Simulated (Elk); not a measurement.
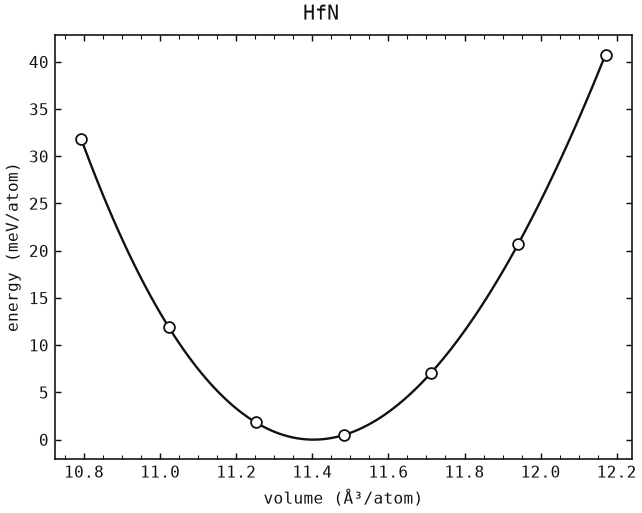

The plot gives the computed energy against volume for HfN, space group Fm-3m (No. 225).

Cell as given: a = 3.190 Å, b = 3.190 Å, c = 3.190 Å, α = 60.00°, β = 60.00°, γ = 60.00°; 2 atoms.

How it was computed, with Elk 11.2.3 (patched build): all-electron LAPW DFT, no spin polarisation; energies at scaled volumes of the given cell, shape and fractions fixed, counted from the fit's minimum, third-order Birch-Murnaghan fit. Level: PBEsol.

```json
{"setting": "k mesh", "value": "10×10×10"}
{"setting": "occupations", "value": "Fermi–Dirac"}
{"setting": "smearing width", "value": "0.05 eV"}
{"setting": "potentials", "value": "APW+lo converged"}
{"setting": "program settings", "value": "rgkmax 10"}
```

**What equilibrium volume and bulk modulus follow from the curve?**

A third-order Birch–Murnaghan fit gives V0 = 11.40 Å³/atom, B0 = 283 GPa and B′ = 4.3.

The PBEsol equation of state behind this (2 atoms in its input) took 7 min of wall time on 2 threads of Arm Neoverse V1. Command: `OMP_NUM_THREADS=2 elk`. The host was shared with other jobs, which can slow a run.
